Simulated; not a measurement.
# Quasi-harmonic thermodynamics of BeSe (F-43m), part 3 of 3

Wanted: α(T), C_P(T) and B(T) of BeSe in the quasi-harmonic approximation.

Measurements to reproduce:
- bulk modulus 92 GPa near room temperature (given in “High-Throughput Prediction of Finite-Temperature Properties using the Quasi-Harmonic Approximation”, 2016, arXiv:1603.06924)

DFT RPBE, scalar-relativistic, plane waves, PAW.

So far. Step 2 (A first coarse run): The start is under 7.6 GPa at this level and looks like an insulator or semiconductor on this mesh. Step 5 (Relaxing to small residual forces and stress): The residual pressure is 0.0022 GPa, small enough for phonons. The relaxed cell has a = 5.224 Å (conventional setting).

The database entry behind the starting cell differs from later determinations by our own check (about 1.3 % short), so it need not match the best structure at ambient conditions.

## 7. The quasi-harmonic study

The study relaxes the crystal at several strains, solves the phonons on some of them and minimises the free energy at each temperature (static energy, vibrations, the electrons in a metal, and PV under a set pressure); the q-mesh sets how far the force constants reach.

input.yaml reads:

```yaml
crystal:
  lattice:
    - [0.0, 2.6118945476, 2.6118945476]
    - [2.6118945476, 0.0, 2.6118945476]
    - [2.6118945476, 2.6118945476, 0.0]
  atoms:
    - { symbol: Be, position: [0.0, 0.0, 0.0] }
    - { symbol: Se, position: [0.25, 0.25, 0.25] }
kpoints:
  mp_grid: { grid: [8, 8, 8] }
hamiltonian:
  xc: rpbe
scf:
  occupations: { method: fixed }
output:
  eigenvalues: true
phonons:
  method: dfpt
  qmesh: [4, 4, 4]
  temperatures: { t_max: 800.0, t_step: 50 }
  thermal_expansion: {}
```

Run with:

```
$ dft run input.yaml --threads 4 --pin off --max-ram 8192MiB --backend cpu --events-out ev --progress --plain --runs-dir out
```

Numbers of over 12 decimals in the logs are rounded to 6 here.

Output:

```text
[...]
Crystal: 2 atoms, lattice volume = 35.637 Å³
Basis set: ecut = 487.2 eV, 893 PW (Γ), exchange–correlation on 54×54×54 points (8 copies of the dense FFT grid, shifted against one another)
Bands: 13, of which v1, the nominal top of the filled ones, is band 9 counted from 1 (8 counted from 0)
Symmetry: 24 space group operations
[...]
k-points: 29 of 512 (time reversal used)
[...]
SCF iter   1: F=—  HF=-5570.371248 eV  |F-HF|=—  |Δ(HF+E_count)|=         —  Δρ=1.66e-3  dr2=5.25e-4  ethr=1.77e-3  ⟨swp⟩=4.9  Hψ=1982  notcnv=0  defer=50
[...]
SCF iter   8: F=-5570.371608 eV  HF=-5570.371608 eV  |F-HF|=1.82e-12  |Δ(HF+E_count)|=  3.64e-12  Δρ=9.29e-8  dr2=4.17e-12  ethr=1.00e-12  ⟨swp⟩=4.6  Hψ=2149  notcnv=0
SCF 1 converged in 8 iterations: F = -5570.371608 eV  dr2 = 4.17e-12
[...]
relax step   1: F+E_penalty+E_count = -5570.37160813 eV  Δ(F+E_penalty+E_count) = +0.000e0 eV  max|allowed force component| = 1.752e-16 eV/Å  Δτ_max = 0.0000 Å  (8 SCF iters, accepted)
SCF converged after 8 iterations
Free energy (F): -5570.371608 eV
[...]
Internal energy: -5570.371608 eV  (E = F + TS)
E sigma→0 (E₀):  -5570.371608 eV
Fermi energy:    6.474479 eV
[...]
--- Stress (GPa, compression-positive) ---
        0.001723       0.000000      -0.000000
       -0.000000       0.001723       0.000000
        0.000000       0.000000       0.001723
  P = ⅓ Tr σ = 0.0017 GPa (0.017 kbar)
--- Band table (eV; the first three rows and the last of 29) ---
  k-point 0: bands = [... 5 lower, -7.0069, 6.4745, 6.4745, 6.4745, 10.6455, 11.5483, 11.5483, 11.5483]
  k-point 1: bands = [... 5 lower, -6.8641, 5.2325, 6.2808, 6.2808, 10.9761, 11.8760, 11.8760, 12.4851]
  k-point 2: bands = [... 5 lower, -6.4783, 3.2525, 5.8951, 5.8951, 10.9015, 12.4029, 12.4029, 14.6080]
  k-point 28: bands = [... 5 lower, -5.3276, 2.2500, 2.9371, 3.4249, 12.6746, 13.5389, 13.9559, 14.2594]
── thermal expansion: 3 new cells, 3 in all ──
thermal expansion: relaxation of cell 2
thermal expansion: relaxation of cell 3
── thermal expansion: 2 new cells, 5 in all ──
thermal expansion: relaxation of cell 4
thermal expansion: lower-state search of cell 4
thermal expansion: phonons of cell 4
thermal expansion: relaxation of cell 5
thermal expansion: phonons of cell 5
── thermal expansion: 5 new cells, 10 in all ──
thermal expansion: relaxation of cell 6
thermal expansion: relaxation of cell 7
thermal expansion: relaxation of cell 8
thermal expansion: relaxation of cell 9
thermal expansion: relaxation of cell 10
thermal expansion: phonons of cell 6
thermal expansion: phonons of cell 7
--- Relaxed structure (1 steps of the walk, 1 accepted, 0 SCFs on fresh bases) ---
  F+E_penalty+E_count = -5570.37160813 eV   max|allowed force component| = 1.752e-16 eV/Å
  atoms:
    - { symbol: Be, position: [0.0, 0.0, 0.0] }
    - { symbol: Se, position: [0.25, 0.25, 0.25] }
--- Thermal expansion: 10 cells in 3 rounds, 0 GPa ---
  no lower state was reached at cell 4
  without vibrations: a 3.69381, b 3.69381, c 3.69381 Å, V 35.6375 Å³, B 70.61 GPa
  at 0 K: a 3.70538, b 3.70538, c 3.70538 Å, V 35.9734 Å³, B 68.98 GPa
  zero-point expansion: a +0.313, b +0.313, c +0.313, V +0.943 %
[...]
0.00    3.70538    3.70538    3.70538    35.9734 |    0.00    0.00    0.00    0.00 |   12.70 |     0.000     0.000 |    68.98    68.98
   100.00    3.70568    3.70568    3.70568    35.9824 |    2.35    2.35    2.35    7.06 |   17.85 |    18.891    18.884 |    68.83    68.86
   200.00    3.70731    3.70731    3.70731    36.0297 |    6.27    6.27    6.27   18.80 |   22.70 |    33.249    33.145 |    68.20    68.42
   298.15    3.71006    3.71006    3.71006    36.1101 |    8.63    8.63    8.63   25.90 |       - |    40.747    40.454 |    67.33    67.81
   350.00    3.71180    3.71180    3.71180    36.1609 |    9.40    9.40    9.40   28.21 |   27.13 |    43.063    42.657 |    66.82    67.46
   450.00    3.71549    3.71549    3.71549    36.2689 |   10.40   10.40   10.40   31.21 |   28.96 |    45.892    45.262 |    65.82    66.73
   550.00    3.71949    3.71949    3.71949    36.3861 |   11.06   11.06   11.06   33.19 |   30.35 |    47.572    46.712 |    64.78    65.97
   650.00    3.72370    3.72370    3.72370    36.5099 |   11.56   11.56   11.56   34.68 |   31.46 |    48.685    47.590 |    63.72    65.19
   750.00    3.72809    3.72809    3.72809    36.6390 |   11.97   11.97   11.97   35.91 |   32.42 |    49.493    48.156 |    62.64    64.38
   800.00    3.73034    3.73034    3.73034    36.7054 |   12.16   12.16   12.16   36.48 |   32.85 |    49.828    48.366 |    62.10    63.98
[...]
vibrations' free energy: its fit passes through its cells
  the electrons' free energy at temperature is not in it: every band gap is over 0.83 eV
  free energies summed between the sampled wave vectors
[...]
the FFT grids of the static calculations differ: 27 × 27 × 27, 30 × 30 × 30
  band gaps on the cells' k-points are 2.779 to 2.961 eV
```

Run time: 5.7 min. Hardware: 4 threads of Arm Neoverse V2, shared host; peak memory 0.97 GiB; 22 min of CPU time.

This step gave:

```
pressure                                         : 0.001723 GPa
volume expansion coefficient at 298 K            : 25.90 1e-6/K
C_P at 298 K                                     : 20.37 J/mol-atom/K
entropy at 298 K                                 : 22.45 J/mol-atom/K
isothermal bulk modulus at 298 K                 : 67.33 GPa
Grüneisen parameter at 298 K                     : 0.9372
volume at 298 K                                  : 18.05 Å³/atom
principal linear expansion coefficients at 298 K : 8.632, 8.632, 8.632 1e-6/K
```

Strained cells of the study; zero-point energy where phonons were solved; the pressures are stresses at a fixed cutoff and can carry an offset from the finite basis. Expansion cells, by row:

| cell | \|a\| (Å) | \|b\| (Å) | \|c\| (Å) | V (Å³/atom) | E - E_lowest (meV/atom) | pressure, compression positive (GPa) | gap (eV) | zero-point energy (meV/atom) |
| --- | --- | --- | --- | --- | --- | --- | --- | --- |
| 1 | 3.694 | 3.694 | 3.694 | 17.82 | 0 | -0.002 | 2.844 | - |
| 2 | 3.723 | 3.723 | 3.723 | 18.25 | 2.205 | -1.613 | 2.892 | - |
| 3 | 3.664 | 3.664 | 3.664 | 17.4 | 2.283 | 1.766 | 2.792 | - |
| 4 | 3.694 | 3.694 | 3.694 | 17.82 | 0 | -0.017 | 2.844 | 57.98 |
| 5 | 3.712 | 3.712 | 3.712 | 18.09 | 0.892 | -1.042 | 2.875 | 56.89 |
| 6 | 3.727 | 3.727 | 3.727 | 18.3 | 2.766 | -1.797 | 2.898 | 56.04 |
| 7 | 3.743 | 3.743 | 3.743 | 18.55 | 6.143 | -2.619 | 2.924 | 55.08 |
| 8 | 3.657 | 3.657 | 3.657 | 17.3 | 3.539 | 2.221 | 2.779 | - |
| 9 | 3.676 | 3.676 | 3.676 | 17.56 | 0.867 | 1.07 | 2.812 | - |
| 10 | 3.768 | 3.768 | 3.768 | 18.92 | 13.61 | -3.771 | 2.961 | - |

Quasi-harmonic; a, b, c are the run's own cell vectors. Expansion, by row:

```
T (K)  a (Å)  b (Å)  c (Å)  alpha (deg)  beta (deg)  gamma (deg)  cell volume (Å³/cell)  alpha_a (1e-6/K)  alpha_b (1e-6/K)  alpha_c (1e-6/K)  alpha_V (1e-6/K)  C_P (J/mol-atom/K)  C_V (J/mol-atom/K)  S (J/mol-atom/K)  B_T (GPa)  B_S (GPa)  Grueneisen  extrapolation  fit error (1e-6/K)
    0  3.705  3.705  3.705           60          60           60                  35.97                 0                 0                 0                 0                   0                   0                 0      68.98      68.98           -              0                   0
   50  3.705  3.705  3.705           60          60           60                  35.97              0.68              0.68              0.68              2.03                3.86               3.859             1.517      68.96      68.96       0.393              0                   0
  100  3.706  3.706  3.706           60          60           60                  35.98              2.35              2.35              2.35              7.06               9.446               9.442             6.065      68.83      68.86       0.557              0                   0
  150  3.706  3.706  3.706           60          60           60                     36              4.42              4.42              4.42             13.25                13.5               13.48             10.69      68.57      68.67       0.731              0                   0
  200  3.707  3.707  3.707           60          60           60                  36.03              6.27              6.27              6.27              18.8               16.62               16.57             15.02       68.2      68.42        0.84              0                0.01
  250  3.709  3.709  3.709           60          60           60                  36.07              7.66              7.66              7.66             22.97               18.86               18.76             18.99      67.77      68.12       0.901              0                0.01
298.1   3.71   3.71   3.71           60          60           60                  36.11              8.63              8.63              8.63              25.9               20.37               20.23             22.45      67.33      67.81       0.937              0                0.01
  300   3.71   3.71   3.71           60          60           60                  36.11              8.66              8.66              8.66             25.99               20.42               20.27             22.57      67.31       67.8       0.938              0                0.01
  350  3.712  3.712  3.712           60          60           60                  36.16               9.4               9.4               9.4             28.21               21.53               21.33             25.81      66.82      67.46       0.962              0                0.01
  400  3.714  3.714  3.714           60          60           60                  36.21              9.96              9.96              9.96             29.89               22.34               22.08             28.74      66.33       67.1       0.979              0                0.01
  450  3.715  3.715  3.715           60          60           60                  36.27              10.4              10.4              10.4             31.21               22.95               22.63             31.41      65.82      66.73       0.991              0                0.01
  500  3.717  3.717  3.717           60          60           60                  36.33             10.76             10.76             10.76             32.28               23.41               23.04             33.85       65.3      66.36       1.001              0                0.01
  550  3.719  3.719  3.719           60          60           60                  36.39             11.06             11.06             11.06             33.19               23.79               23.36              36.1      64.78      65.97       1.009              0                0.01
  600  3.722  3.722  3.722           60          60           60                  36.45             11.33             11.33             11.33             33.98               24.09                23.6             38.18      64.25      65.58       1.015              0                0.01
  650  3.724  3.724  3.724           60          60           60                  36.51             11.56             11.56             11.56             34.68               24.34                23.8             40.12      63.72      65.19       1.021              0                0.01
  700  3.726  3.726  3.726           60          60           60                  36.57             11.77             11.77             11.77             35.32               24.56               23.95             41.93      63.18      64.79       1.026              0                0.01
  750  3.728  3.728  3.728           60          60           60                  36.64             11.97             11.97             11.97             35.91               24.75               24.08             43.63      62.64      64.38       1.031              0                0.02
  800   3.73   3.73   3.73           60          60           60                  36.71             12.16             12.16             12.16             36.48               24.91               24.18             45.24       62.1      63.98       1.035              0                0.03
```

The expansion coefficient by temperature; values in 1e-6/K:

| temperature (K) | volume | principal 1 |
| --- | --- | --- |
| 0 | 0 | 0 |
| 50 | 2.03 | 0.68 |
| 100 | 7.06 | 2.35 |
| 150 | 13.2 | 4.42 |
| 200 | 18.8 | 6.27 |
| 250 | 23.0 | 7.66 |
| 298 | 25.9 | 8.63 |
| 300 | 26.0 | 8.66 |
| 350 | 28.2 | 9.4 |
| 400 | 29.9 | 9.96 |
| 450 | 31.2 | 10.4 |
| 500 | 32.3 | 10.8 |
| 550 | 33.2 | 11.1 |
| 600 | 34.0 | 11.3 |
| 650 | 34.7 | 11.6 |
| 700 | 35.3 | 11.8 |
| 750 | 35.9 | 12.0 |
| 800 | 36.5 | 12.2 |

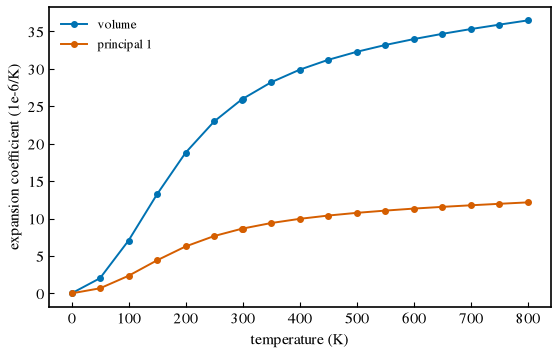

Expansion coefficient against temperature.

At 298 K the volume expansion is 25.9 × 10⁻⁶/K and B_T is 67.3 GPa. The program raised the cutoff to 487.2 eV by itself: with no cutoff typed, the study takes about 1.16 times the default for its relaxations and scales it with the volume for the phonons.

## 8. What came out

```
settings of these figures                        : RPBE, 487.2 eV, k 8×8×8, q 4×4×4
volume expansion coefficient at 298 K            : 25.90 1e-6/K
C_P at 298 K                                     : 20.37 J/mol-atom/K
entropy at 298 K                                 : 22.45 J/mol-atom/K
isothermal bulk modulus at 298 K                 : 67.33 GPa
Grüneisen parameter at 298 K                     : 0.9372
volume at 298 K                                  : 18.05 Å³/atom
principal linear expansion coefficients at 298 K : 8.632, 8.632, 8.632 1e-6/K
```

**Reading.** Near room temperature BeSe expands by 25.9 × 10⁻⁶/K in volume by RPBE, with C_P = 20.4 J/(mol K) per mole of atoms and B_T = 67.3 GPa. C_P at room temperature is 82 % of the classical 3R an atom, so the stiffest modes are still partly frozen out. A measured bulk modulus near room temperature is 92 GPa (arXiv:1603.06924); the calculated 67.3 GPa differs by -27 %. The table does not say whether its value is isothermal or adiabatic. The interpolation has no quadrupole term, so branches near the zone centre are less sure, since this crystal has sites that are not centres of inversion. The PAW files were made for PBE and are used here under another functional, for which the program regenerates the frozen cores. The cell of these runs is 9 % larger in volume than the database cell; frequencies and all that rests on them shift with it.

[Logs are printed without paths, hosts, clocks, repeated set-up lines and the standing remarks that a program may print on its own settings, such as how far it seeks lower states.]

[Hosts, paths, dates, database ids (printed as entryN), source tags and the programs' standing remarks are cut or masked in the printed files.]

[A step with changed settings may run another functional than the one named; its input shows which.]
